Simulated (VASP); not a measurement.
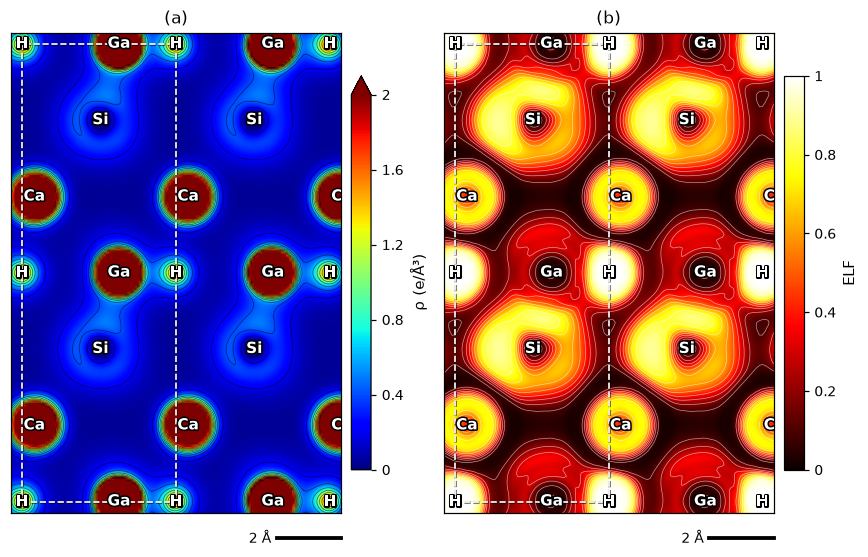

The picture shows: Ca$_{4}$Ga$_{4}$Si$_{4}$H$_{3}$ (cell with a defect). (a) valence pseudo-density; (b) electron localisation function on the (110) plane of the calculation cell.

Theory: Kohn-Sham DFT of a periodic cell, PBE, VASP PAW PBE potentials, recommended (VASP 6.6.1).

```
H Si Ga Ca
1.0
     8.16600    0.00000    0.00000
    -4.08300    7.07196    0.00000
     0.00000    0.00000    4.75337
H Si Ga Ca
3 4 4 4
Direct
  0.32945 0.16534 0.92702
  0.83673 0.67260 0.92703
  0.83671 0.16532 0.92700
  0.16945 0.33806 0.43411
  0.16947 0.83261 0.43410
  0.66761 0.33441 0.45164
  0.66403 0.83261 0.43414
  0.33155 0.16639 0.55264
  0.33432 0.66776 0.57437
  0.83567 0.16640 0.55262
  0.83569 0.67047 0.55261
  0.00097 0.00110 0.99857
  0.99607 0.49863 0.00315
  0.50342 0.00598 0.00315
  0.50344 0.49865 0.00313
```

Question: Describe what can be read from this map.

Answer:
- The plane passes through H, Si, Ga and Ca nuclei.
- Ga–H (1.78 Å): ρ is about 0.66 e/Å³ halfway; the ELF climbs to about 1 towards the hydrogen.
- Ga–Si (2.43 Å): ρ at the midpoint is about 0.46 e/Å³; the ELF peaks at about 0.90 between the atoms.
- Ca–Si (3.13 Å): the density is about 0.13 e/Å³ at the midpoint, with its minimum of 0.11 e/Å³ about 1.4 Å from Ca; the ELF peaks at about 0.80 in the valence shell of Si, 1.0 Å from its nucleus, and is about 0.35 at the midpoint.
- Ca–Si (3.59 Å): the density is about 0.09 e/Å³ at the midpoint, with its minimum of 0.07 e/Å³ about 1.5 Å from Ca; the ELF peaks at about 0.65 in the valence shell of Si, 1.0 Å from its nucleus, and drops to about 0.05 between the two atoms.
- Between the atoms the lowest density in this plane is 0.04 e/Å³.
- The features right at Ca lie inside the PAW spheres, where the map follows smoothed inner orbitals and isn't to be read closely.

Run time: the PBE single point behind this (15 atoms in its input) took 11 min of wall time on one MPI rank of Intel Xeon Platinum 8488C (Sapphire Rapids). The command was `mpirun -np 1 vasp_std > vasp.out`. The host was shared with other jobs.
